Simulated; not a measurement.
# ZnSnAs₂: the dielectric function

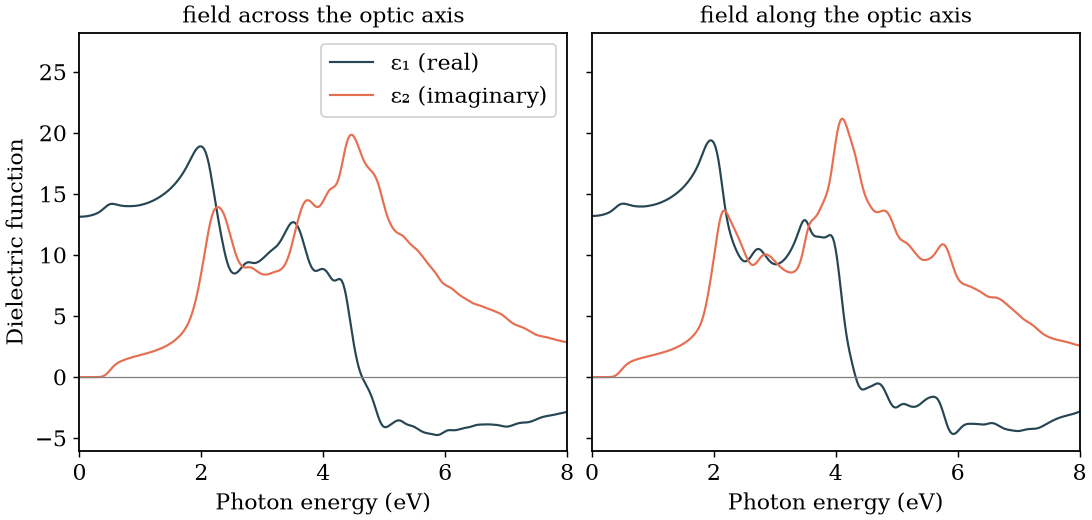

ZnSnAs₂, tetragonal, space group I4̄2d (No. 122), with a = 5.851 Å and c = 11.702 Å. The response was computed with r²SCAN, for independent particles, on a mesh of 8 × 8 × 8 k-points with the bands interpolated in between, with Gaussian lines of 0.17 eV full width.

The curve of ε₁ starts from ε∞ = 13.14 with the field across the optic axis, which gives a refractive index of 3.62 for light well below the gap. ε₂ is largest at 4.5 eV, where it reaches 19.9, with a further clear peak at 2.3 eV. ε₁ turns negative at 4.6 eV. With the field along the optic axis, ε₁ starts from 13.20 (an index of 3.63). ε₂ is largest at 4.1 eV, where it reaches 21.2, with further clear peaks at 2.2 and 5.8 eV. ε₁ turns negative at 4.3 eV. The smallest vertical gap is 0.45 eV.

Excitons are missing, so measured absorption is stronger near its onset. Local fields are left out too. r²SCAN as a rule gives too small a gap, so direct absorption probably starts at a higher energy in the real crystal. Spin–orbit coupling, sizeable for Sn, isn't included.

Run time: 8.5 min on 4 threads of Arm Neoverse V2, shared host (SCF, optical response and bands, r2SCAN, ZnSnAs2, 8 atoms, k-mesh 6×6×6, cutoff 500 eV, dense mesh 8×8×8).
